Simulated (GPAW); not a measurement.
# Li2S (P6_3/mmc): the S K absorption edge, part 3 of 3

Aim: the near-edge shape at the S K edge of Li2S (P6_3/mmc), and what the core hole does to it.

GPAW 26.7.0; X-ray absorption from dipole matrix elements to empty bands, plane-wave PAW LDA.

So far. Step 5 (Spectrum with FCH, S atom 1): The hole costs E(hole) − E(ground) = 2470.34 eV, and the lowest empty level of the hole cell on the spectrum's mesh lies at 4.51 eV, which puts the zero at 2474.85 eV. One term is added: -16.82 eV, since the hole is spin-paired here and a spin-polarised one costs that much less in the free atom (computed apart). The photon energy is then 2458.03 eV.

### Step 8. Spectrum with FCH, S atom 1

A smaller cell brings the holes closer; here they are 3.9 Å apart.

Changed against the first core-hole run: supercell atoms from 18 to 6; the field's mesh follows (3×3×3 to 5×5×3).

The input, xas.py:

```python
import numpy as np
from ase import Atoms
from ase.parallel import parprint, paropen
from gpaw import GPAW, PW, FermiDirac, Mixer, MixerDif, setup_paths
from gpaw.test import gen
setup_paths.insert(0, '.')
gen('S', name='fch1s', xcname='LDA', corehole=(1, 0, 1), write_xml=True)
from gpaw.mpi import world
world.barrier()

atoms = Atoms('S2Li4',
    cell=[[1.964656, -3.40288401, 0],
     [-1.964656, -3.40288401, 0],
     [0, 0, -7.107135]],
    scaled_positions=[[0.33333333, 0.33333333, 0.25],
     [0.66666667, 0.66666667, 0.75],
     [0.66666667, 0.66666667, 0.407875],
     [0.66666667, 0.66666667, 0.092125],
     [0.33333333, 0.33333333, 0.592125],
     [0.33333333, 0.33333333, 0.907875]],
    pbc=True)
atoms.calc = calc = GPAW(legacy_gpaw=True, mode=PW(500, force_complex_dtype=True), xc='LDA', setups={0: 'fch1s'},
    kpts={'size': (5, 5, 3), 'gamma': True}, occupations=FermiDirac(0.02),
    charge=0, mixer=Mixer(0.1, 5, 50), maxiter=150,
    convergence={'density': 0.0001, 'eigenstates': 1e-6}, txt='scf.txt')
energy = atoms.get_potential_energy() + calc.get_reference_energy()
ef = calc.get_fermi_level()
out = dict(energy=energy, fermi=ef, forces=atoms.get_forces().tolist())
parprint(f'all-electron energy {energy:.4f} eV, Fermi level {ef:.4f} eV')
ev = np.array([[calc.get_eigenvalues(k, s) for k in range(len(calc.get_ibz_k_points()))] for s in range(calc.get_number_of_spins())])
out['homo'], out['lumo'], out['counts'] = ev[ev < ef].max(), ev[ev > ef].min(), sorted(set((ev < ef).sum((0, 2)).tolist()))
out['filled'] = (ev[:, 0] < ef).sum(1).tolist()

from ase.units import Ha
from gpaw.xas import dipole_matrix_elements
nb = int(calc.get_number_of_electrons() / 2) + 60
top, nb = nb, nb + 8 + nb // 12
nscf = calc.fixed_density(kpts={'size': (7, 7, 3), 'gamma': True}, nbands=nb,
    convergence={'bands': top, 'eigenstates': 5e-3}, maxiter=60, txt='nscf.txt')
cell = atoms.cell.array
ops = [cell.T @ U.T @ np.linalg.inv(cell.T) for U in nscf.wfs.kd.symmetry.op_scc]
filled = [8]  # bands filled in the ground state, by spin
E = np.arange(-6, 34, 0.1)
fwhm = np.interp(E, [4, 25], [0.9, 3.5])
Y, X, zero, highest = 0, 0, 1e9, 1e9
for spin in range(nscf.get_number_of_spins()):
    wfs = nscf.wfs
    mine = wfs.bd.get_slice()  # this rank's bands
    A = dipole_matrix_elements(wfs.setups[0])
    eps = np.zeros((wfs.kd.nibzkpts, nb))
    d = np.zeros((3, A.shape[1], wfs.kd.nibzkpts, nb), complex)
    for kpt in wfs.kpt_u:
        if kpt.s == spin and 0 in kpt.P_ani:
            eps[kpt.k, mine] = kpt.eps_n * Ha
            d[:, :, kpt.k, mine] = (kpt.weight * wfs.nspins / 2) ** 0.5 * np.inner(A, kpt.P_ani[0])
    world.sum(eps)
    world.sum(d)
    T = np.einsum('amkn,bmkn->abkn', d, d.conj()).real
    T = sum(np.einsum('ai,ijkn,bj->abkn', R, T, R) for R in ops) / len(ops)
    empty = np.ones_like(eps, bool) & (np.arange(nb) >= filled[spin])
    zero, highest = min(zero, eps[empty].min()), min(highest, eps[:, top - 1].min())
    lines = [(eps, T, empty)] if spin == 0 else lines + [(eps, T, empty)]
for eps, T, empty in lines:
    f = np.einsum('aakn->akn', T).reshape(3, -1)
    x = eps.ravel() - zero
    w = np.interp(x, E, fwhm) / 2.35482
    g = np.exp(-0.5 * ((E[:, None] - x) / w) ** 2) / (w * (2 * np.pi) ** 0.5)
    Y = Y + (f * empty.ravel()) @ g.T
    X = X + (f * ~empty.ravel()) @ g.T
out.update(E=E.round(2).tolist(), xas=Y.tolist(), xes=X.tolist(), zero=zero, valid=highest - zero, nk=len(eps), nb=nb)
for i in range(0, len(E), 10):
    parprint(f'{E[i]:7.2f}', *(f'{v:10.3e}' for v in Y[:, i]))
import json
with paropen('out.json', 'w') as f:
    json.dump(out, f)
```

Launch:

```sh
OMP_NUM_THREADS=1 mpirun -n 4 gpaw python xas.py
```

Numbers of over 12 decimals in the logs are rounded to 6 here.

What it wrote:

```text
Input parameters:
  convergence: {density: 0.0001,
                eigenstates: 1e-06}
  kpts: {gamma: True,
         size: (5, 5, 3)}
  maxiter: 150
  mixer: {backend: pulay,
          beta: 0.1,
          method: separate,
          nmaxold: 5,
          weight: 50}
  mode: {ecut: 500.0,
         force_complex_dtype: True,
         name: pw}
  occupations: {fixmagmom: False,
                name: fermi-dirac,
[...]
*p    :     0.277888
*d    :     0.000000
--------------------------------

Diagonalizing with gridspacing h=0.050

state   all-electron     PAW
-------------------------------
3s:      -1.141348    -1.142157
3p:      -0.722112    -0.722797
*d:                   -0.153507
*f:                   -0.016109
-------------------------------
all-electron energy -20001.9591 eV, Fermi level 3.3134 eV
[...]
32.00  2.229e-06  2.229e-06  2.382e-06
  33.00  2.110e-06  2.110e-06  2.401e-06
[key lines of the parts left out:]
Converged after 15 iterations.
Dipole moment: (0.000000, -0.110510, 1.015468) |e|*Ang
Free energy:    -39.385903
Fermi level: 3.31339
```

Elapsed: 23 s, on 4 MPI ranks of Intel Xeon Platinum 8488C (Sapphire Rapids), shared host; peak memory 0.27 GiB; 92 s of CPU time.

These settings depart from the first run's and aren't meant as converged.

The scaled spectrum changes by 24 % r.m.s. Another feature, at 5.0 eV (2.66), becomes the highest below 16 eV; the one at 3.7 eV (2.74) is now at 3.9 eV (2.29).

```csv
E (eV),first run,this run
-2.0,0.00,0.00
-0.5,0.00,0.00
1.0,0.74,0.59
2.5,1.05,1.44
4.0,2.70,2.27
5.5,1.26,2.04
7.0,0.83,0.86
8.5,0.71,0.45
10.0,0.96,0.91
11.5,0.87,1.06
13.0,0.95,1.02
14.5,0.81,0.87
16.0,0.60,0.62
17.5,0.64,0.60
19.0,0.72,0.68
20.5,0.70,0.71
22.0,0.73,0.77
23.5,0.79,0.82
25.0,0.87,0.87
26.5,0.92,0.92
28.0,0.94,0.93
29.5,0.97,0.92
```

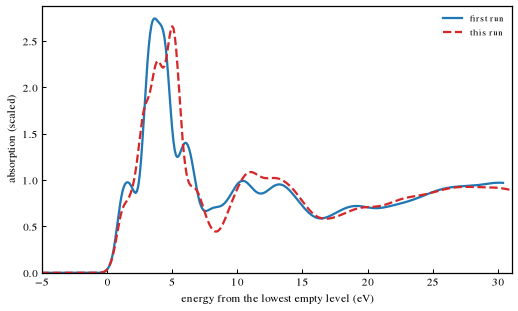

This run beside the first core-hole run.

### Step 9. Reference energy of the supercell

The cell and mesh change for the next run, so it gets a reference energy of its own.

The input, scf.py:

```python
import numpy as np
from ase import Atoms
from ase.parallel import parprint, paropen
from gpaw import GPAW, PW, FermiDirac, Mixer, MixerDif, setup_paths
from gpaw.test import gen
setup_paths.insert(0, '.')
gen('S', name='nch1s', xcname='LDA', corehole=(1, 0, 0), write_xml=True)
from gpaw.mpi import world
world.barrier()

atoms = Atoms('S6Li12',
    cell=[[0, 6.80576801, 0],
     [-5.89396799, 3.40288401, 0],
     [0, 0, 7.107135]],
    scaled_positions=[[0.33333333, 0.66666667, 0.75],
     [0.66666667, 0, 0.75],
     [0, 0.33333333, 0.75],
     [0.33333333, 0, 0.25],
     [0.66666667, 0.33333333, 0.25],
     [0, 0.66666667, 0.25],
     [0.33333333, 0, 0.592125],
     [0.66666667, 0.33333333, 0.592125],
     [0, 0.66666667, 0.592125],
     [0.33333333, 0, 0.907875],
     [0.66666667, 0.33333333, 0.907875],
     [0, 0.66666667, 0.907875],
     [0.33333333, 0.66666667, 0.407875],
     [0.66666667, 0, 0.407875],
     [0, 0.33333333, 0.407875],
     [0.33333333, 0.66666667, 0.092125],
     [0.66666667, 0, 0.092125],
     [0, 0.33333333, 0.092125]],
    pbc=True)
atoms.calc = calc = GPAW(legacy_gpaw=True, mode=PW(500, force_complex_dtype=True), xc='LDA', setups={0: 'nch1s'},
    kpts={'size': (1, 1, 1), 'gamma': True}, occupations=FermiDirac(0.02),
    charge=0, mixer=Mixer(0.1, 5, 50), maxiter=150,
    convergence={'density': 0.0001, 'eigenstates': 1e-6}, txt='scf.txt')
energy = atoms.get_potential_energy() + calc.get_reference_energy()
ef = calc.get_fermi_level()
out = dict(energy=energy, fermi=ef, forces=atoms.get_forces().tolist())
parprint(f'all-electron energy {energy:.4f} eV, Fermi level {ef:.4f} eV')
ev = np.array([[calc.get_eigenvalues(k, s) for k in range(len(calc.get_ibz_k_points()))] for s in range(calc.get_number_of_spins())])
out['homo'], out['lumo'], out['counts'] = ev[ev < ef].max(), ev[ev > ef].min(), sorted(set((ev < ef).sum((0, 2)).tolist()))
out['filled'] = (ev[:, 0] < ef).sum(1).tolist()
import json
with paropen('out.json', 'w') as f:
    json.dump(out, f)
```

Launch:

```sh
OMP_NUM_THREADS=1 mpirun -n 4 gpaw python scf.py
```

What it wrote:

```text
Input parameters:
  convergence: {density: 0.0001,
                eigenstates: 1e-06}
  kpts: {gamma: True,
         size: (1, 1, 1)}
  maxiter: 150
  mixer: {backend: pulay,
          beta: 0.1,
          method: separate,
          nmaxold: 5,
          weight: 50}
  mode: {ecut: 500.0,
         force_complex_dtype: True,
         name: pw}
  occupations: {fixmagmom: False,
                name: fermi-dirac,
[...]
--------------------------------
3s(2) :    -0.634959     1.191395
*s    :     0.365041
3p(4) :    -0.261139     0.997058
*p    :     0.738861
*d    :     0.000000
--------------------------------

Diagonalizing with gridspacing h=0.050

state   all-electron     PAW
-------------------------------
3s:      -0.634959    -0.635587
3p:      -0.261139    -0.261554
*d:                    0.043150
*f:                    0.074695
-------------------------------
all-electron energy -67415.8756 eV, Fermi level 2.6469 eV
[key lines of the parts left out:]
Converged after 12 iterations.
Dipole moment: (0.000000, 0.000000, 0.000000) |e|*Ang
Free energy:    -73.066434
Fermi level: 2.64694
```

Wall time 6.1 s (4 MPI ranks); peak memory 0.23 GiB.

The run finished; it serves as a test, and its numbers are not taken as the result.

### Step 10. Spectrum with FCH, S atom 1

Another set-up is tried: k mesh of the field to 1×1×1.

xas.py: that of step 8 with these lines changed.

```diff
@@ -10,15 +10,27 @@
 
-atoms = Atoms('S2Li4',
-    cell=[[1.964656, -3.40288401, 0],
-     [-1.964656, -3.40288401, 0],
-     [0, 0, -7.107135]],
-    scaled_positions=[[0.33333333, 0.33333333, 0.25],
-     [0.66666667, 0.66666667, 0.75],
-     [0.66666667, 0.66666667, 0.407875],
-     [0.66666667, 0.66666667, 0.092125],
-     [0.33333333, 0.33333333, 0.592125],
-     [0.33333333, 0.33333333, 0.907875]],
+atoms = Atoms('S6Li12',
+    cell=[[0, 6.80576801, 0],
+     [-5.89396799, 3.40288401, 0],
+     [0, 0, 7.107135]],
+    scaled_positions=[[0.33333333, 0.66666667, 0.75],
+     [0.66666667, 0, 0.75],
+     [0, 0.33333333, 0.75],
+     [0.33333333, 0, 0.25],
+     [0.66666667, 0.33333333, 0.25],
+     [0, 0.66666667, 0.25],
+     [0.33333333, 0, 0.592125],
+     [0.66666667, 0.33333333, 0.592125],
+     [0, 0.66666667, 0.592125],
+     [0.33333333, 0, 0.907875],
+     [0.66666667, 0.33333333, 0.907875],
+     [0, 0.66666667, 0.907875],
+     [0.33333333, 0.66666667, 0.407875],
+     [0.66666667, 0, 0.407875],
+     [0, 0.33333333, 0.407875],
+     [0.33333333, 0.66666667, 0.092125],
+     [0.66666667, 0, 0.092125],
+     [0, 0.33333333, 0.092125]],
     pbc=True)
 atoms.calc = calc = GPAW(legacy_gpaw=True, mode=PW(500, force_complex_dtype=True), xc='LDA', setups={0: 'fch1s'},
-    kpts={'size': (5, 5, 3), 'gamma': True}, occupations=FermiDirac(0.02),
+    kpts={'size': (1, 1, 1), 'gamma': True}, occupations=FermiDirac(0.02),
     charge=0, mixer=Mixer(0.1, 5, 50), maxiter=150,
@@ -35,5 +47,5 @@
 from gpaw.xas import dipole_matrix_elements
-nb = int(calc.get_number_of_electrons() / 2) + 60
+nb = int(calc.get_number_of_electrons() / 2) + 172
 top, nb = nb, nb + 8 + nb // 12
-nscf = calc.fixed_density(kpts={'size': (7, 7, 3), 'gamma': True}, nbands=nb,
+nscf = calc.fixed_density(kpts={'size': (3, 3, 2), 'gamma': True}, nbands=nb,
     convergence={'bands': top, 'eigenstates': 5e-3}, maxiter=60, txt='nscf.txt')
@@ -41,3 +53,3 @@
 ops = [cell.T @ U.T @ np.linalg.inv(cell.T) for U in nscf.wfs.kd.symmetry.op_scc]
-filled = [8]  # bands filled in the ground state, by spin
+filled = [24]  # bands filled in the ground state, by spin
 E = np.arange(-6, 34, 0.1)
```

Launch:

```sh
OMP_NUM_THREADS=1 mpirun -n 4 gpaw python xas.py
```

What it wrote:

```text
Input parameters:
  convergence: {density: 0.0001,
                eigenstates: 1e-06}
  kpts: {gamma: True,
         size: (1, 1, 1)}
  maxiter: 150
  mixer: {backend: pulay,
          beta: 0.1,
          method: separate,
          nmaxold: 5,
          weight: 50}
  mode: {ecut: 500.0,
         force_complex_dtype: True,
         name: pw}
  occupations: {fixmagmom: False,
                name: fermi-dirac,
[...]
3s:      -1.141348    -1.142157
3p:      -0.722112    -0.722797
*d:                   -0.153507
*f:                   -0.016109
-------------------------------
all-electron energy -64945.7036 eV, Fermi level 2.9601 eV
  -6.00  1.642e-71  1.642e-71  1.873e-73
  -5.00  1.551e-53  1.551e-53  4.722e-55
  -4.00  1.560e-38  1.560e-38  1.270e-39
  -3.00  1.672e-26  1.672e-26  3.652e-27
[...]
32.00  2.384e-06  2.384e-06  2.574e-06
  33.00  2.289e-06  2.293e-06  2.388e-06
[key lines of the parts left out:]
Converged after 16 iterations.
Dipole moment: (-0.429491, -0.247967, 1.049370) |e|*Ang
Free energy:    -87.924208
Fermi level: 2.96008
```

Wall time 63 s (4 MPI ranks); peak memory 0.36 GiB; 4.2 min of CPU time.

The run finished. A setting was moved off its sound value on purpose, so it serves as a test and not as the result.

The fault put into the input: the field is made at the zone centre alone.

This run also has another mesh (3×3×2 against 4×4×3), so the 9 % r.m.s. difference can't be laid on the changed setting alone. The highest intensity below 16 eV goes from 3.7 eV (2.74) to 3.6 eV (2.64).

```csv
E (eV),first run,this run
-2.0,0.00,0.00
-0.5,0.00,0.00
1.0,0.74,0.63
2.5,1.05,1.09
4.0,2.70,2.53
5.5,1.26,1.36
7.0,0.83,0.71
8.5,0.71,0.92
10.0,0.96,0.79
11.5,0.87,0.93
13.0,0.95,0.96
14.5,0.81,0.81
16.0,0.60,0.57
17.5,0.64,0.66
19.0,0.72,0.71
20.5,0.70,0.72
22.0,0.73,0.73
23.5,0.79,0.81
25.0,0.87,0.85
26.5,0.92,0.89
28.0,0.94,0.96
29.5,0.97,0.98
```

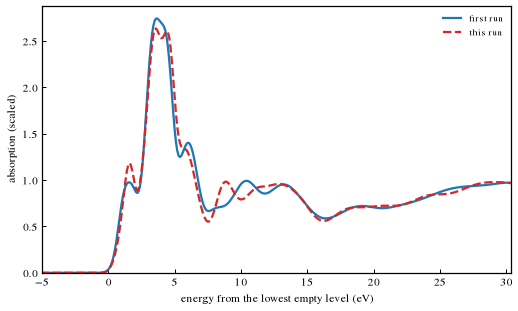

This run beside the first core-hole run.

### Step 11. What the core hole does

Both curves are counted from their own zero, so only the shift of weight within the empty states shows.

```csv
E (eV),no hole,FCH
-2.0,0.00,0.00
-1.0,0.00,0.00
0.0,0.04,0.03
1.0,0.60,0.74
2.0,0.45,0.89
3.0,0.64,2.07
4.0,1.53,2.70
5.0,2.41,1.56
6.0,1.86,1.40
7.0,1.47,0.83
8.0,1.12,0.69
9.0,0.83,0.75
10.0,0.95,0.96
11.0,1.08,0.94
12.0,0.94,0.86
13.0,1.01,0.95
14.0,1.03,0.89
15.0,0.95,0.72
16.0,0.76,0.60
17.0,0.65,0.61
18.0,0.66,0.68
19.0,0.68,0.72
20.0,0.68,0.71
21.0,0.67,0.70
22.0,0.66,0.73
23.0,0.65,0.77
24.0,0.67,0.82
25.0,0.73,0.87
26.0,0.79,0.91
27.0,0.83,0.93
28.0,0.84,0.94
29.0,0.85,0.96
30.0,0.87,0.97
```

With each curve scaled to its own mean, the area from −2 to 6 eV with the hole is 8.7 against 6.5, and the centre of weight from −1 to 20 eV moves by -0.8 eV: the hole pulls the absorber's empty states down.

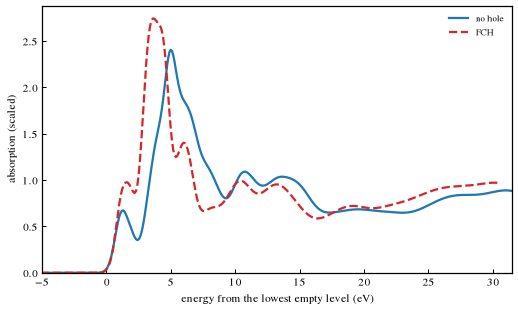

The S K edge with and without the core hole, each from its own zero; the highest intensity below 16 eV lies at 3.7 eV with the hole.

### Step 12. Results

```
absorber and edge                               : S K, atom 1 of the ground-state input (counted from 1)
surroundings                                    : 2 Li at 2.43 Å and 6 Li at 2.53 Å (8-fold, site symmetry -6m2)
highest intensity below 16 eV                   : 3.7 eV above the zero, height 2.74
photon energy of the zero, with the added terms : 2458.0 eV (raw 2474.8 eV; LDA puts this hole about 9 eV below PBE, itself good to a few eV)
```

The S K edge of atom 1, with 2 Li at 2.43 Å and 6 Li at 2.53 Å (8-fold, site symmetry -6m2), has its highest intensity of the first 16 eV at 3.7 eV above the zero, near 2462 eV in photon energy (LDA puts this hole about 9 eV below PBE, itself good to a few eV), 2.7 times the mean level of the first 20 eV (Gaussian full width 0.9 eV up to 4 eV, rising linearly to 3.5 eV at 25 eV). With each curve scaled to its own mean, the area from −2 to 6 eV with the hole is 8.7 against 6.5, and the centre of weight from −1 to 20 eV moves by -0.8 eV: the hole pulls the absorber's empty states down. The neutral-cell energy lies +0.4 eV from the charged-cell zero, a gap made of the charged-cell error and of where the added electron settles. A cell with holes 3.9 Å apart changes the curve by 24 % r.m.s. (20 % after the best shift). At the S K edge of atom 1 polarisation matters most near 3.1 eV, where the curves differ by 1.0 on this scale. The mesh is coarse (0.29 Å⁻¹ between points), so small maxima may be mesh ripples. Lifetime broadening is put in by hand, and intensities beyond about 20 eV depend on it and on the partial waves; weight that the partial waves miss at high energy is lost. The structure is a computed Materials Project entry and may be a hypothetical form.

[Banner, clock and machine lines of the logs are left out without a mark of their own.]

[Logs are printed without paths, hosts, clocks, repeated set-up lines and the standing remarks that a program may print on its own settings, such as how far it seeks lower states.]

[Hosts, paths, dates, database ids (printed as entryN), source tags and the programs' standing remarks are cut or masked in the printed files.]

[Lists of maxima count a maximum above −3 eV only where it reaches 4 % of the highest in the window and stands out from its surroundings by 2 % of it (1.5 % where it reaches 55 %); shoulders and weaker maxima are passed over, and of the rest the first, up to two pre-edge ones and the few strongest are named.]
